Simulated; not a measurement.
Single-point calculation of Cu3Sn

The run: single-point calculation of Cu3Sn (P1, 8 atoms in the cell). Method and program: DFT PBEsol, scalar-relativistic, plane waves, PAW, no spin polarisation.

The structure derives from a Materials Project entry. It belongs to a series of runs on one base structure; here: a zone-boundary wave of random shape, sigma 0.1 A. Figures and captions count atoms from 1; the log counts them from 0 in places.

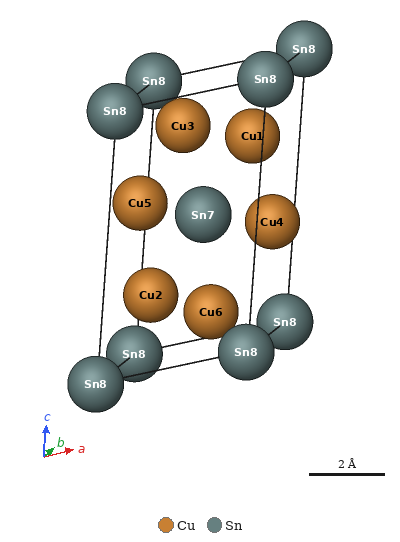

Figure 1. The structure (spheres-only view of the cell of the calculation, set on other vectors, seen slightly off an axis; atoms are numbered from 1 in the order of the input). An atom can appear more than once, as a periodic image.

**The input**
```yaml
crystal:
  lattice:
    - [0.0, -3.0260442, -3.0260442]
    - [-3.0260442, 0.0, -3.0260442]
    - [3.0260442, 3.0260442, -6.0520883999]
  atoms:
    - { symbol: Cu, position: [0.7297435935, 0.7846499904, 0.7368155164] }
    - { symbol: Cu, position: [0.2702564065, 0.2153500096, 0.2631844836] }
    - { symbol: Cu, position: [0.392986786, 0.3911256388, 0.8584551029] }
    - { symbol: Cu, position: [0.857013214, 0.8588743612, 0.3915448971] }
    - { symbol: Cu, position: [0.1459457676, 0.0636672169, 0.6241025855] }
    - { symbol: Cu, position: [0.6040542324, 0.6863327831, 0.1258974145] }
    - { symbol: Sn, position: [0.4907221747, 0.493171402, 0.5032142541] }
    - { symbol: Sn, position: [0.0092778253, 1.006828598, -0.0032142541] }
basis:
  ecutwfc: 420
kpoints:
  mp_grid: { grid: [12, 12, 10] }
hamiltonian:
  xc: pbesol
scf:
  occupations: { method: gaussian, width: 0.15 }
output:
  forces: true
  stress: true
  eigenvalues: true
```

Command:
```bash
dft run input.yaml --threads 2 --pin off --max-ram 5120MiB --backend cpu --events-out ev --progress --plain --runs-dir out
```

**Output**
```
Engine: dft, x86_64-unknown-linux-gnu
Pseudopotentials: kind: paw
Pseudopotential: Cu, paw, valence charge 19, recommended cutoff 420 eV (normal), Cu.paw
Pseudopotential: Sn, paw, valence charge 14, recommended cutoff 420 eV (normal), Sn.paw
Functional definition: PBEsol
  exchange = pbesol_x
  correlation = pbesol_c
Crystal: 8 atoms, lattice volume = 110.837 Å³
Basis set: ecut = 420 eV, 2135 PW (Γ), exchange–correlation on 60×60×100 points (8 copies of the dense FFT grid, shifted against one another)
Bands: 86, of which v1, the nominal top of the filled ones, is band 71 counted from 1 (70 counted from 0)
Symmetry: 1 space group operations
Space group: P1 (ITA 1), of the structure as read, at distance tolerance 4.8e-5 Å
k-points: 724 of 1440 (time reversal used)
Non-local potential: Cu, projectors of the file, l = 0: 3, l = 1: 2, l = 2: 3, l = 3: 1
Non-local potential: Sn, projectors of the file, l = 0: 2, l = 1: 2, l = 2: 2, l = 3: 2
PAW form: soft (Blöchl's): semilocal exchange-correlation on the pseudo side does not see the compensation charge
PAW frozen core: Cu, regenerated for the run's functional, and the local potential with it (the file was generated under x = pbe(κ = 0.804, μ = 0.2195149727645171), c = pbe(β = 0.06672455060314922))
PAW frozen core: Sn, regenerated for the run's functional, and the local potential with it (the file was generated under x = pbe(κ = 0.804, μ = 0.2195149727645171), c = pbe(β = 0.06672455060314922))
PAW one-centre angular grid: Cu, 590 points (default); XC on 64 Gauss nodes
PAW one-centre angular grid: Sn, 590 points (default); XC on 64 Gauss nodes
Initial density: superposition of atomic densities (neutral atoms: chi_scale 0, normalization atom), corrected by the library's trained network
Initial wavefunctions: pseudopotential atomic-orbital guess
Functional: x = pbesol(κ = 0.804, μ = 0.12345679012345678), c = pbesol(β = 0.046)
SCF iter   1: F=—  HF=-51431.316848 eV  |F-HF|=—  |Δ(HF+E_count)|=         —  Δρ=1.55e-2  dr2=1.46e-1  ethr=1.77e-3  ⟨swp⟩=5.2  Hψ=219848  notcnv=0  defer=1774
preconditioner: auto → Kerker (q_TF=auto, 2.843 Å⁻¹)  [metal: Δε(μ)=0.004 eV  Ē_g=13.162 eV  σ=0.150 eV  W_gap=0.01  n_scr=36 (ndim 8)  ℏωp=34.2 eV  f_vac=0.000  D(μ)=1.76/eV (n_scr^D=2)]
SCF iter   2: F=—  HF=-51431.286325 eV  |F-HF|=—  |Δ(HF+E_count)|=   3.05e-2  Δρ=1.95e-3  dr2=2.73e-3  ethr=1.03e-4  ⟨swp⟩=2.0  Hψ=99087  notcnv=0  defer=2542
SCF iter   3: F=—  HF=-51431.284466 eV  |F-HF|=—  |Δ(HF+E_count)|=   1.86e-3  Δρ=1.90e-3  dr2=3.01e-3  ethr=1.92e-6  ⟨swp⟩=2.0  Hψ=103378  notcnv=0  defer=2542
SCF iter   4: F=—  HF=-51431.283485 eV  |F-HF|=—  |Δ(HF+E_count)|=   9.81e-4  Δρ=2.45e-4  dr2=8.31e-5  ethr=1.92e-6  ⟨swp⟩=2.0  Hψ=71638  notcnv=0  defer=2542
SCF iter   5: F=—  HF=-51431.283563 eV  |F-HF|=—  |Δ(HF+E_count)|=   7.78e-5  Δρ=1.30e-4  dr2=2.27e-5  ethr=5.85e-8  ⟨swp⟩=2.0  Hψ=107754  notcnv=0  defer=2542
SCF iter   6: F=—  HF=-51431.283560 eV  |F-HF|=—  |Δ(HF+E_count)|=   3.30e-6  Δρ=1.23e-4  dr2=1.23e-5  ethr=1.60e-8  ⟨swp⟩=2.0  Hψ=107769  notcnv=0  defer=2542
SCF iter   7: F=—  HF=-51431.283557 eV  |F-HF|=—  |Δ(HF+E_count)|=   2.81e-6  Δρ=2.21e-5  dr2=1.14e-6  ethr=8.63e-9  ⟨swp⟩=2.0  Hψ=103392  notcnv=0  defer=2542
SCF iter   8: F=—  HF=-51431.283557 eV  |F-HF|=—  |Δ(HF+E_count)|=  5.02e-10  Δρ=7.01e-6  dr2=1.24e-7  ethr=8.05e-10  ⟨swp⟩=2.0  Hψ=83156  notcnv=0  defer=2542
SCF iter   9: F=-51431.283557 eV  HF=-51431.283557 eV  |F-HF|=2.11e-8  |Δ(HF+E_count)|=   2.93e-8  Δρ=3.61e-6  dr2=1.77e-8  ethr=7.04e-11  ⟨swp⟩=9.2  Hψ=279679  notcnv=0
SCF 1 converged in 9 iterations: F = -51431.283557 eV  dr2 = 1.77e-8
  greatest PAW one-centre occupation: 1.000 electrons in one spin orbital (limit 2), on the Cu atom at site 1 (counted from 0), in its partial waves of l = 0
SCF converged after 9 iterations
Free energy (F): -51431.283557 eV
Harris-Foulkes:  -51431.283557 eV  (|F-HF|=2.11e-8)
Internal energy: -51431.263979 eV  (E = F + TS)
E sigma→0 (E₀):  -51431.273768 eV
Entropy (-TS):   -0.019578 eV (-2.447 meV/atom)
Fermi energy:    16.771012 eV
--- Per-component energies (eV) ---
  E_band       = -2234.848535
  E_kinetic    = 2185.690166
  E_local      = -27449.922917  (includes V_loc(G=0)·N_el)
  E_nonlocal   = 2310.817430
  E_hartree    = 12528.375567
  E_xc         = -1293.197142
  E_vxc        = -887.670629  (∫ρ·V_xc dr)
  E_paw        = -17913.316960  (= ΣΔE_a)
  E_vpaw       = -3450.513752  (= ΣTr[D̂ρ^β])
  E_aug_tail   = 0.001535  (compensation charges beyond the density's cutoff)
  E_ewald      = -21801.518552
  E_core_change = 1.806893  (= ΣΔE_core)
  E_smearing   = -0.019578  (= −TS)
  E_closure    = 0.000000  (closes the sum)
  Σ components = -51431.283557   (vs F -51431.283557, Δ=0.00e0)
--- Forces (eV/Å), atoms counted from 1 ---
  atom   1  Cu     0.88743539     0.13377939    -0.36979308
  atom   2  Cu    -0.97771725     0.48839879    -0.16838027
  atom   3  Cu     0.47032905     0.60480687    -0.42274978
  atom   4  Cu    -0.39914800    -0.74342679     0.29917447
  atom   5  Cu    -1.02611462     0.71288981    -0.61308544
  atom   6  Cu     0.91679910    -0.66215304     0.57911040
  atom   7  Sn     0.53307285    -0.96624830     1.21198049
  atom   8  Sn    -0.40463373     0.43195039    -0.51625568
  max |Σ_I F_I| component: 2.28e-5 eV/Å
--- Stress (GPa, compression-positive) ---
        2.850087      -0.608391       0.691028
       -0.608391       3.581167      -1.219944
        0.691028      -1.219944       4.128981
  P = ⅓ Tr σ = 3.5201 GPa (35.201 kbar)
--- Band table (eV; the first three rows and the last of 724) ---
  k-point 0: bands = ["-96.3909", "-96.2922", "-96.2736", "-96.2157", "-95.8864", "-95.7808", "-53.9733", "-53.9037", "-53.9013", "-53.8448", "-53.8398", "-53.8281", "-53.8027", "-53.7993", "-53.7804", "-53.7723", "-53.7475", "-53.7296", "-53.4326", "-53.4195", "-53.4090", "-53.3326", "-53.3161", "-53.2988", "-5.0635", "-5.0338", "-5.0245", "-4.9873", "-4.9702", "-4.8894", "-4.8835", "-4.8679", "-4.8340", "-4.8235", "4.9206", "7.2331", "9.0956", "11.6104", "11.7213", "11.8323", "11.9456", "12.1112", "12.1446", "12.1698", "12.5146", "12.5564", "12.6263", "12.7561", "12.8290", "12.8744", "12.9336", "13.0003", "13.1566", "13.1910", "13.2984", "13.7195", "13.7364", "13.7862", "13.8192", "13.8428", "13.9002", "13.9804", "14.0751", "14.0875", "14.1287", "14.1404", "14.3183", "17.9257", "18.0011", "18.2528", "18.5736", "18.6815", "18.8038", "19.0581", "19.2157", "19.3533", "20.1232", "20.2396", "20.3395", "20.6385", "20.9435", "21.9544", "22.0245", "22.1898", "26.1604", "26.5264"]
  k-point 1: bands = ["-96.3909", "-96.2922", "-96.2736", "-96.2157", "-95.8864", "-95.7808", "-53.9733", "-53.9037", "-53.9013", "-53.8448", "-53.8398", "-53.8281", "-53.8027", "-53.7993", "-53.7804", "-53.7723", "-53.7475", "-53.7296", "-53.4326", "-53.4195", "-53.4090", "-53.3326", "-53.3161", "-53.2988", "-5.0634", "-5.0338", "-5.0245", "-4.9873", "-4.9702", "-4.8894", "-4.8835", "-4.8679", "-4.8340", "-4.8235", "4.9499", "7.0939", "9.2656", "11.6038", "11.7168", "11.8119", "11.9392", "12.0936", "12.1710", "12.1869", "12.5146", "12.5557", "12.6188", "12.7557", "12.8281", "12.8723", "12.9313", "12.9979", "13.1678", "13.2023", "13.3036", "13.6925", "13.7205", "13.7614", "13.8214", "13.8482", "13.9151", "13.9815", "14.0758", "14.0879", "14.1277", "14.1389", "14.3622", "17.8704", "17.9709", "18.1478", "18.2742", "18.7587", "18.9207", "19.0198", "19.1842", "19.2590", "20.1993", "20.3066", "20.4482", "20.6604", "21.2843", "21.9781", "21.9971", "22.1749", "25.6890", "26.0198"]
  k-point 2: bands = ["-96.3909", "-96.2922", "-96.2737", "-96.2157", "-95.8864", "-95.7809", "-53.9733", "-53.9037", "-53.9014", "-53.8448", "-53.8398", "-53.8281", "-53.8027", "-53.7993", "-53.7804", "-53.7723", "-53.7475", "-53.7296", "-53.4326", "-53.4195", "-53.4091", "-53.3326", "-53.3161", "-53.2988", "-5.0634", "-5.0337", "-5.0245", "-4.9873", "-4.9701", "-4.8894", "-4.8836", "-4.8679", "-4.8340", "-4.8235", "5.0365", "6.7813", "9.6655", "11.5803", "11.6989", "11.7613", "11.9251", "12.0704", "12.2210", "12.2299", "12.5144", "12.5560", "12.5976", "12.7519", "12.8271", "12.8656", "12.9259", "12.9892", "13.1982", "13.2350", "13.3184", "13.6413", "13.6653", "13.6868", "13.8230", "13.8690", "13.9424", "13.9850", "14.0752", "14.0892", "14.1239", "14.1342", "14.4975", "17.3531", "17.8877", "17.9584", "18.2704", "18.7226", "18.8445", "19.0223", "19.1837", "19.2782", "20.3842", "20.5333", "20.6517", "20.7361", "21.4768", "21.9109", "21.9943", "22.7259", "24.7942", "25.2364"]
  k-point 723: bands = ["-96.3909", "-96.2922", "-96.2736", "-96.2157", "-95.8864", "-95.7809", "-53.9734", "-53.9042", "-53.9003", "-53.8448", "-53.8399", "-53.8282", "-53.8028", "-53.7990", "-53.7804", "-53.7724", "-53.7475", "-53.7295", "-53.4332", "-53.4198", "-53.4090", "-53.3327", "-53.3160", "-53.2988", "-5.0616", "-5.0260", "-5.0200", "-4.9855", "-4.9702", "-4.8911", "-4.8771", "-4.8613", "-4.8353", "-4.8193", "7.1356", "7.5882", "9.7519", "10.0983", "11.2140", "11.3852", "11.8687", "12.0686", "12.2382", "12.3332", "12.4597", "12.5442", "12.6030", "12.7152", "12.8433", "12.9330", "12.9885", "13.0290", "13.0900", "13.1314", "13.1699", "13.1961", "13.3801", "13.4980", "13.7872", "13.8711", "13.9674", "13.9903", "14.0183", "14.0475", "14.0651", "14.2298", "14.2944", "14.4174", "14.8782", "15.1448", "15.5496", "15.8503", "17.7299", "17.9103", "20.4483", "21.3390", "21.9734", "22.0334", "22.7769", "22.8354", "24.2525", "25.1386", "26.1269", "26.4430", "26.9779", "27.1758"]
```

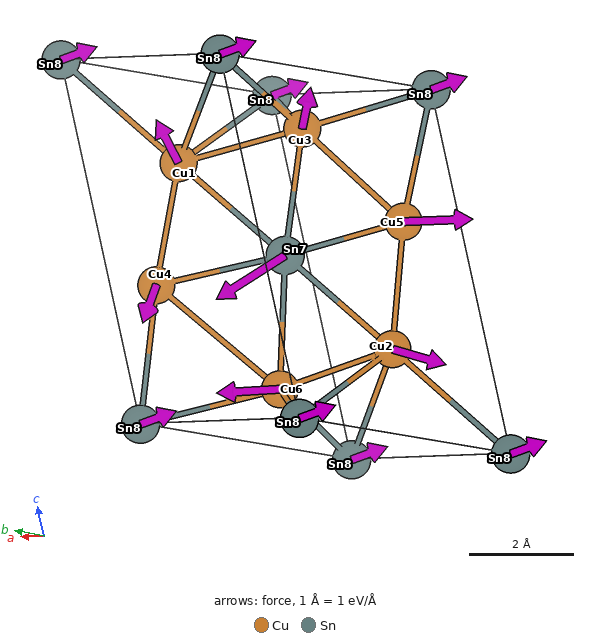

Figure 2. Forces on the atoms as pink arrows (ball-and-stick view of the cell of the calculation, set on other vectors, seen at an oblique angle; atoms are numbered from 1 in the order of the input). The largest act on Sn7 (1.64 eV/Å); Cu5 (1.39 eV/Å); Cu6 (1.27 eV/Å); Cu2 (1.11 eV/Å), among others. The geometry is not a stationary point of this energy.

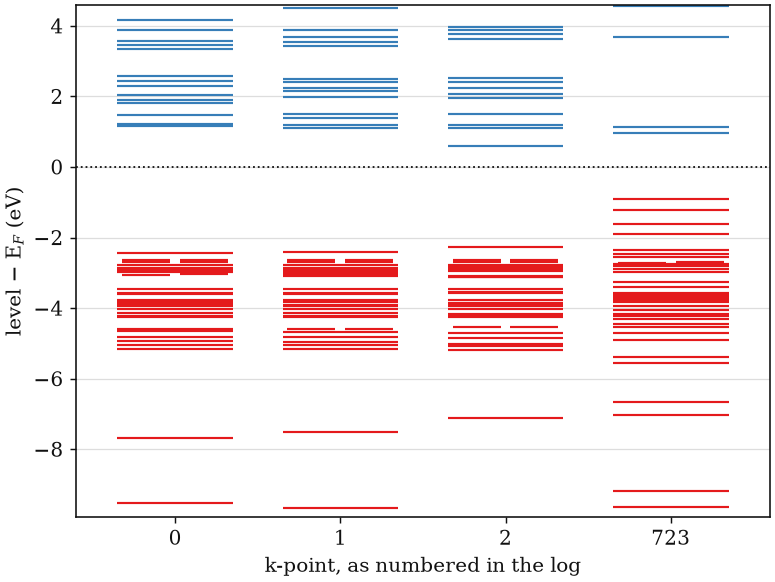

Figure 3. Kohn–Sham levels near the Fermi level (dotted) at the few k-points that the log prints; levels within 0.02 eV of each other stand side by side. The system is metallic on the full mesh.

**Key numbers**

```json
{"quantity": "outcome", "value": "converged"}
{"quantity": "space group (tolerance 0.01 Å)", "value": "P1 (1)"}
{"quantity": "electrons treated", "value": "142"}
{"quantity": "free energy", "value": "−51431.2836 eV"}
{"quantity": "Fermi energy", "value": "16.771 eV"}
{"quantity": "gap on the k-point mesh", "value": "none (metallic)"}
{"quantity": "pressure", "value": "3.52 GPa"}
{"quantity": "largest force (length of the vector)", "value": "1.639 eV/Å"}
{"quantity": "hardware", "value": "2 threads of Intel Xeon (Granite Rapids), 32 GiB of memory available, shared host"}
{"quantity": "wall time", "value": "3.2 min (CPU time 6.3 min)"}
{"quantity": "peak memory", "value": "4.2 GiB"}
```
